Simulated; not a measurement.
# Relaxation around Tl on the Al site in Al₂O₃

Tl on the Al site in Al₂O₃, a crystal with space group R3̄c: charge state +1, in a supercell of 80 atoms whose total spin moment was set to 3 μB. The atoms were relaxed with PBEsol.

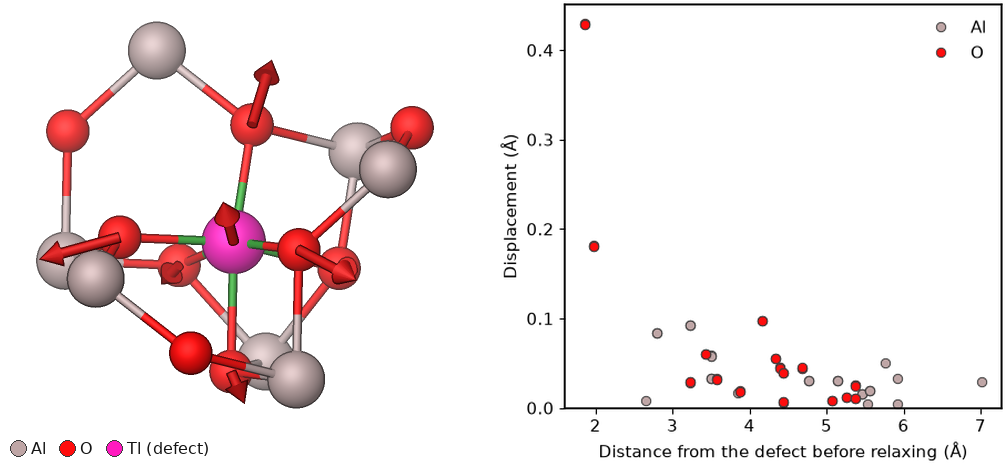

Left: the surroundings of the defect before relaxing, with arrows 3 times as long as the displacements. Right: how far each other atom moves.

The nearest neighbours of the Tl atom are six O. Their distance from it grows from 1.92 to 2.26 Å on average. Tl itself leaves the site's centre by 0.30 Å. The largest displacement of another atom is 0.43 Å; beyond 4.8 Å, half the shortest distance between a defect and its periodic image, no atom moves by more than 0.06 Å.

The run (relaxation of atoms, PBEsol, spin-polarised, Al31TlO48, 80 atoms, charge +1, k-mesh 1×1×1, cutoff 420 eV) took 2.5 min on 4 threads of Arm Neoverse V1, shared host.
